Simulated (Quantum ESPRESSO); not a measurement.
# SnAs: Eliashberg function

SnAs, cubic, space group Fm3̄m (No. 225); a = 5.714 Å. Computed with PBEsol in Quantum ESPRESSO: phonons by linear response on 4 × 4 × 4 wavevectors, at the computed lattice constants.

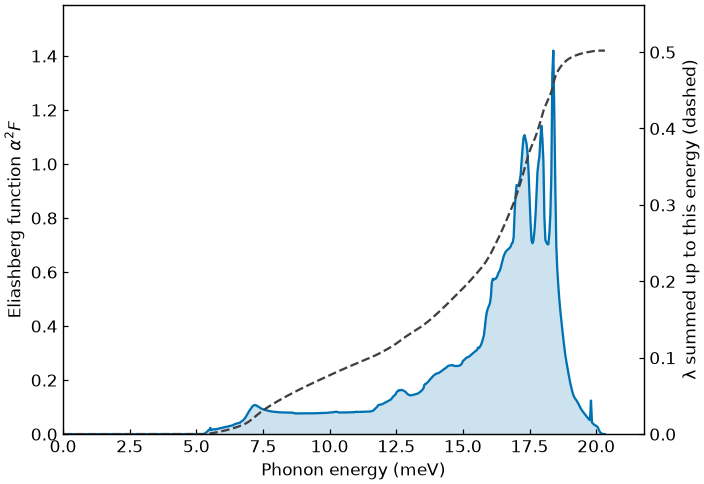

α²F counts the phonons at each energy, weighted by how strongly they scatter electrons at the Fermi level; λ is twice the integral of α²F(ω)/ω. The dashed line ends at λ = 0.49. Half of it comes from phonons under 16.3 meV. The logarithmic mean of the phonon energies, weighted by the coupling, is 14.6 meV.

Measured cost of this study's runs, whether or not they are used above (PBEsol, SnAs, 2 atoms, k-mesh 12×12×12, cutoff 40 Ry, q-mesh 4×4×4), on shared hosts:

| program | run | hardware | wall time |
| --- | --- | --- | --- |
| Quantum ESPRESSO's ph.x | phonons by linear response | 8 MPI ranks of Intel Xeon at 2.70GHz | 47 min |
| Quantum ESPRESSO's matdyn.x | phonon density of states, Eliashberg function | 1 thread of Intel Xeon at 2.70GHz | 30 s |

Each time is that of one step. Some steps read the files of earlier runs, which need not all be listed here.

[This study's Quantum ESPRESSO runs used version 7.5.]
